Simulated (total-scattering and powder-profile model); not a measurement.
# How small crystallites broaden the lines of NiSbS

NiSbS, cubic, space group P2₁3 (No. 198); a = 5.910 Å. The lines were simulated for Cu Kα₁ radiation with everything equal but the crystallites: large ones, ones of 8 nm and 5 nm, and ones with a microstrain of 0.2 %. The left panel shows the shape that the simulation gives one line, without its neighbours; the right one shows the widths of all lines.

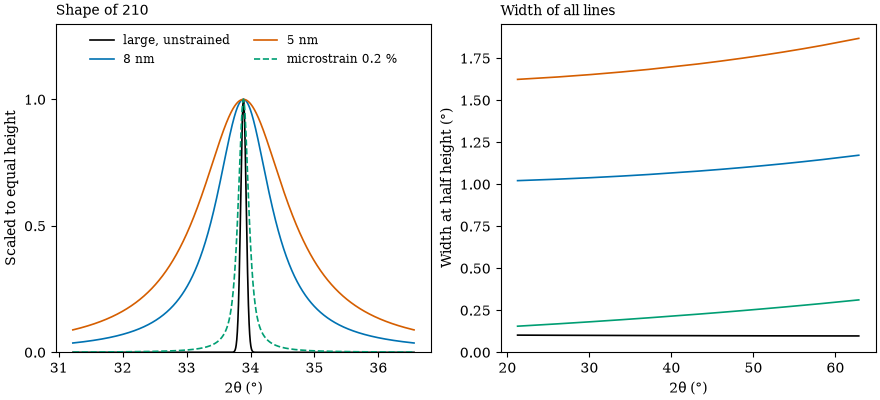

(210) at 33.9° is 0.100° wide for large, unstrained crystallites, which is the instrument's share, and 1.668° for crystallites of 5 nm. Scherrer's formula D = 0.9λ/(β cos θ), with the difference of 1.568° as β, gives 5.3 nm, close to the 5 nm put in. Microstrain, a spread of the lattice constants, broadens lines by 4ε tan θ and so acts most at high angles (0.155° to 0.312° wide over this range at 0.2 %), while the size broadens them by 1/cos θ, nearly evenly at low angles. That difference tells the two apart.
